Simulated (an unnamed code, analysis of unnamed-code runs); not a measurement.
# The vacancy V_F in ScOF (P2_1/c) at charge +1, part 2 of 2

How does the lattice of ScOF (P2_1/c) respond to V_F at charge +1, and which states lie at the filling edge? The model is a cell of 48 host atoms with 1 F taken out.

unnamed code; plane-wave PAW DFT, LDA; relaxation and single points of a defect supercell at fixed charge in a uniform background.

So far: The structure; Geometry, LDA.

## (3) Single point

Level of this step: plane-wave PAW DFT, LDA; single point of a charged defect supercell on the structure relaxed with LDA (unnamed code).

This run also reports how far each state near the gap is spread.

qp1.point/input.yaml

```yaml
crystal:
  checkpoint: "../qp1.relax_smeared.run"
  host: checkpoint
total_charge: 1
basis:
  ecutwfc: 420
  xc_grid: 2
hamiltonian:
  xc: lda
kpoints:
  mp_grid: { grid: [1, 1, 1] }
scf:
  occupations: { method: fermi_dirac, width: 0.01 }
  max_iter: 100
output:
  forces: true
  eigenvalues: true
  charged_corrections:
    epsilon: [[3.33, 0.0, -0.09], [0.0, 4.06, 0.0], [-0.09, 0.0, 3.96]]
    static_epsilon: [[9.23, 0.0, -0.78], [0.0, 15.47, 0.0], [-0.78, 0.0, 14.34]]
    defect_position: [0.491538, 0.800134, 0.634296]
  eigenstates: { localisation: true }
  populations: true
  band_densities: [{ bands: [v1, v1] }, { bands: [c1, c1] }]
  write_density: true
  write_potential: true
  volumetric_format: npy
checkpoint:
  write: "../qp1.point.run"
  compress: false
  write_wavefunctions: false
  write_every: 100000
```

Command:

```console
> dft run input.yaml --threads 4 --pin off --max-ram 7536MiB --backend cpu --events-out ev --progress --plain --runs-dir out
```

Numbers of over 12 decimals in the logs are rounded to 6 here.

Log:

```text
[...]
crystal.checkpoint: the structure is that of <dir>, a `relax` run, at its step 6: its result, under lda at a charge of 1 e; 47 atoms read, 0 with a starting moment; no density is read with it (checkpoint.read); crystal.structure_sha256 for this input is
[...]
Crystal: 47 atoms, lattice volume = 523.915 Å³
Basis set: ecut = 420 eV, 10199 PW (Γ), exchange–correlation on 128×120×128 points (8 copies of the dense FFT grid, shifted against one another)
Bands: 235, of which v1, the nominal top of the filled ones, is band 188 counted from 1 (187 counted from 0)
Symmetry: 1 space group operations
[...]
k-points: 1
[...]
SCF iter   1: F=—  HF=-54324.214357 eV  |F-HF|=—  |Δ(HF+E_count)|=         —  Δρ=1.60e-2  dr2=1.27e0  ethr=1.77e-3  ⟨swp⟩=5.0  Hψ=852  notcnv=0  defer=21
[...]
SCF iter  10: F=-54323.914018 eV  HF=-54323.914018 eV  |F-HF|=3.93e-9  |Δ(HF+E_count)|=   2.83e-8  Δρ=1.60e-6  dr2=1.38e-8  ethr=2.66e-11  ⟨swp⟩=15.0  Hψ=1609  notcnv=0
SCF 1 converged in 10 iterations: F = -54323.914018 eV  dr2 = 1.38e-8
[...]
SCF converged after 10 iterations
Free energy (F): -54323.914018 eV
[...]
Internal energy: -54323.914018 eV  (E = F + TS)
E sigma→0 (E₀):  -54323.914018 eV
Fermi energy:    9.720987 eV
[...]
--- Forces (eV/Å), atoms counted from 1 ---
  atom   1  Sc    -0.00079816    -0.00158193    -0.00247980
  atom   2  Sc    -0.00254783    -0.00110093     0.00161204
  [... 8 atoms left out ...]
  atom  11  Sc     0.00161753     0.00111934     0.00119437
  [... 2 atoms left out ...]
  atom  14  Sc    -0.00189935    -0.00053212     0.00169046
  [... 6 atoms left out ...]
  atom  21  O     -0.00065054     0.00068167    -0.00015733
  [... 5 atoms left out ...]
  atom  27  O     -0.00029570     0.00032121    -0.00164351
  [... 9 atoms left out ...]
  atom  37  F     -0.00109232     0.00017741     0.00096092
  [... 1 atom left out ...]
  atom  39  F     -0.00093044     0.00112914    -0.00053285
  [... 3 atoms left out ...]
  atom  43  F     -0.00027677     0.00129935    -0.00042364
  [... 1 atom left out ...]
  atom  45  F     -0.00113287     0.00044341    -0.00035532
  atom  46  F      0.00038561     0.00081055    -0.00189891
  [... 1 atom left out ...]
  max |Σ_I F_I| component: 2.11e-5 eV/Å
[...]
F Makov-Payne    = n/a  (the rows are of the electrons' constant alone; dft place-levels tells what screens the charge)
[...]
--- Band table (eV) ---
[...]
--- Löwdin populations: 47 sites ---
  site symbol       q [e]
     0     Sc      9.8395
     1     Sc      9.8106
  [... 8 atoms left out ...]
    10     Sc      9.8384
  [... 2 atoms left out ...]
    13     Sc      9.8392
  [... 6 atoms left out ...]
    20      O      6.6695
  [... 5 atoms left out ...]
    26      O      6.6438
  [... 9 atoms left out ...]
    36      F      7.4554
  [... 1 atom left out ...]
    38      F      7.4571
  [... 3 atoms left out ...]
    42      F      7.4462
  [... 1 atom left out ...]
    44      F      7.4565
    45      F      7.4537
  [... 1 atom left out ...]
  spilling = 0.002699 (of n_electrons = 376.000000)
--- Band densities, each state counted as filled ---
  window                                       electrons  max residual (eV)  cut levels
  bands: [v1, v1]                               2.000000             3.5e-9           0
  bands: [c1, c1]                               2.000000             2.2e-4           0
```

Wall time 2.6 s (4 threads of Intel Xeon 6975P-C (Granite Rapids), shared host); peak memory 0.85 GiB.

In the SCF lines HF is the Harris–Foulkes energy and dr2 the Hartree energy of the density residual, in eV; the loop may stop once dr2 is under the threshold and the program's other checks hold. Hψ counts applications of the Hamiltonian.

From eigenstates.tsv, first k-point; energies on the run's zero. The participation number counts the atoms that a state is spread over, of 47; bands count from 0.

| spin | band | energy (eV) | occupation | participation | largest share on | share |
| --- | --- | --- | --- | --- | --- | --- |
| both | 182 | 7.328 | 2.00 | 16.8 | O25 | 0.11 |
| both | 183 | 7.341 | 2.00 | 13.6 | O24 | 0.13 |
| both | 184 | 7.415 | 2.00 | 14.4 | O20 | 0.13 |
| both | 185 | 7.475 | 2.00 | 16.2 | O29 | 0.11 |
| both | 186 | 7.507 | 2.00 | 15.6 | O32 | 0.14 |
| both | 187 | 7.580 | 2.00 | 14.5 | O23 | 0.14 |
| both | 188 | 11.862 | 0.00 | 9.5 | Sc11 | 0.24 |
| both | 189 | 12.189 | 0.00 | 18.4 | Sc2 | 0.11 |
| both | 190 | 12.230 | 0.00 | 21.1 | Sc4 | 0.09 |
| both | 191 | 12.266 | 0.00 | 24.3 | Sc13 | 0.08 |
| both | 192 | 12.434 | 0.00 | 17.0 | Sc5 | 0.14 |

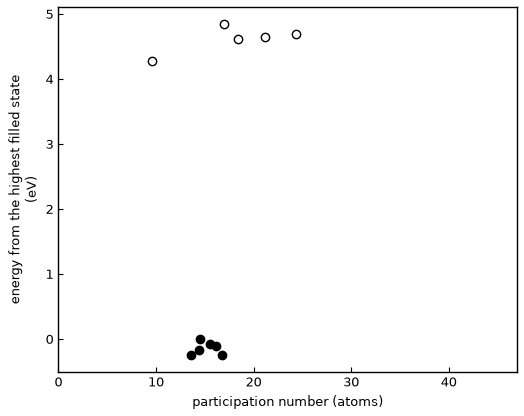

States next to the filling edge at the first k-point: energy against spread. Filled marks are occupied, open marks empty.

Under LDA at the zone centre alone, the highest filled state is spread over 14 of 47 atoms, and the lowest empty one, 4.28 eV above it, is spread over 10 of 47 atoms.

Löwdin populations of the atoms near the centre, and their excess over far atoms of the same element, which can also hold differences between inequivalent host sites (the log counts sites from 0):

```
atom  distance from the centre (Å)  electrons  excess
Sc11                          2.24      9.838   0.029
 O21                          2.27      6.670   0.040
Sc14                          2.31      9.839   0.029
 F43                          2.34      7.446  -0.004
 Sc1                          2.36      9.839   0.030
 F46                          2.45      7.454   0.004
 F37                          2.64      7.455   0.006
 F39                          2.64      7.457   0.007
```

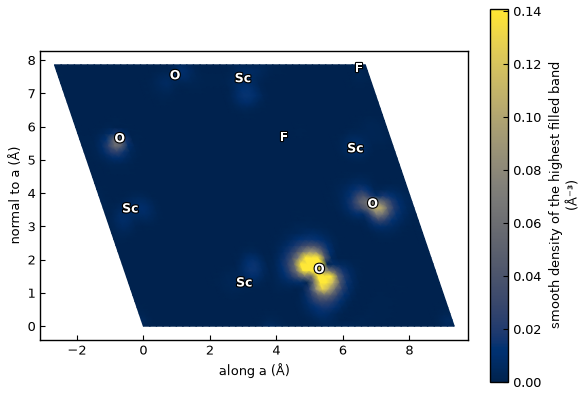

Smooth density of the highest filled band in the ab plane at fractional z = 0.634, through the centre, with atoms of Sc and O and F within 0.45 Å of it.

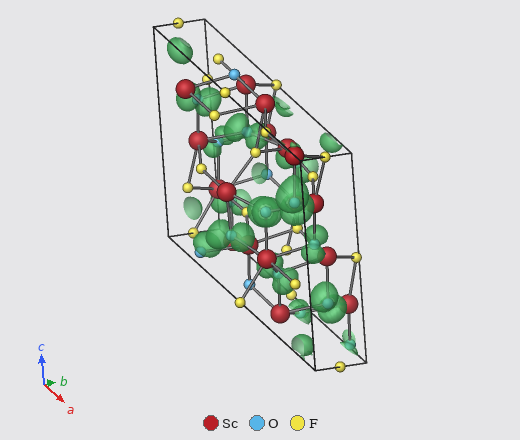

Surface of smooth density of the highest filled band = 0.02 Å⁻³, which holds about 70 % of the integral of its size. Bonds to atoms that aren't drawn are left out.

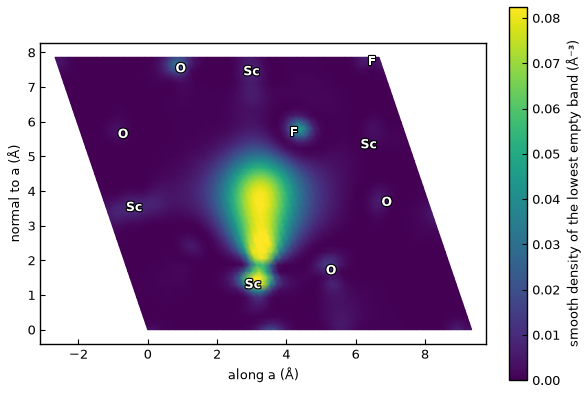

Smooth density of the lowest empty band in the ab plane at fractional z = 0.634, through the centre, with atoms of Sc and O and F within 0.45 Å of it.

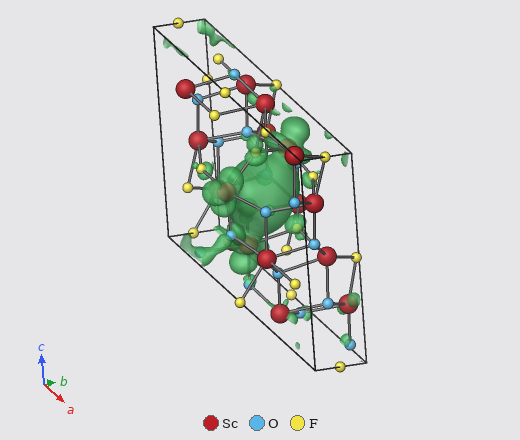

Surface of smooth density of the lowest empty band = 0.015 Å⁻³, which holds about 70 % of the integral of its size. Bonds to atoms that aren't drawn are left out.

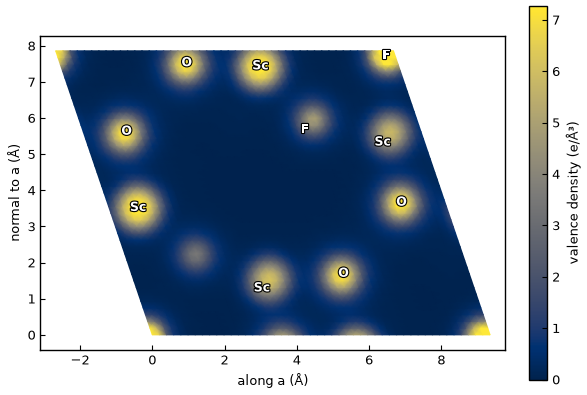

Valence density in the ab plane at fractional z = 0.634, through the centre, with atoms of Sc and O and F within 0.45 Å of it. It is the smooth field of the valence electrons, not physical close to the nuclei.

From the caveats of place-levels on the LDA run of this state at the zone centre alone, each cut to its opening words:

- charge +1: it parts from the run at its places by a charge that spreads by about 1.6 Å along one vector (1.2 Å or more is wide), by its potential at epsilon [[3.33, 0, [...]
- charge +1: its only k-point is the zone centre, where a defect's energies can be off by tenths of an eV or more
- charge +1: its displacements don't fall off away from the defect: farther atoms stand 0.054 Å off the host's places

## (4) Outcome

- charge: +1
- total moment: none, the run has no spin polarisation
- energy gained in the first finished relaxation of this state as set up: 2.69 eV, from the randomly displaced start
- largest displacement from the ideal sites: 0.25 Å
- atoms nearest to the centre: Sc 2.24, O 2.27, Sc 2.31, F 2.34, Sc 2.36, F 2.45 Å
- highest filled state at the first k-point: spread over 14 of 47 atoms
- lowest empty state at the first k-point: 4.28 eV above it, spread over 10 of 47 atoms

**Reading.** At charge +1 the cell relaxes by 2.69 eV from its start (a figure that depends in part on that start) in its first finished relaxation; after the last one (LDA) atoms stand up to 0.25 Å from the ideal sites; at the first k-point the highest filled state is spread over 14 of 47 atoms and the lowest empty one lies 4.28 eV above it. place-levels (LDA) holds charge +1 at 0 μB, and puts (+1/0) at 3.73 eV above the valence top, with a gap of 4.55 eV. The energy fell by 2.693 eV from the randomly displaced start; against the sites as typed, O21 ends farthest off, by 0.25 Å, once the mean shift is taken out. Against a neutral run at the same places, place-levels reads the difference in charge as wide (1.60 Å where it is widest against the cell, wide from 1.23 Å); the carrier so read can be that of either run. Limits: sampling at the zone centre alone can move energies of charged and open-shell states by tenths of an eV or more in cells of this size; the images are only 8.3 Å apart; LDA makes the gap too small and tends to spread out bound carriers.

[Logs are printed without paths, hosts, clocks, repeated set-up lines and the standing remarks that a program may print on its own settings, such as how far it seeks lower states.]

[Hosts, paths, dates, database ids (printed as entryN), source tags and the programs' standing remarks are cut or masked in the printed files.]

[A defect's name tells the site on which it was built; relaxed atoms can leave that site.]

[For some hosts the program warned that the k-mesh of the response run may be too coarse for force constants and the static dielectric constant; such warnings are not shown here.]
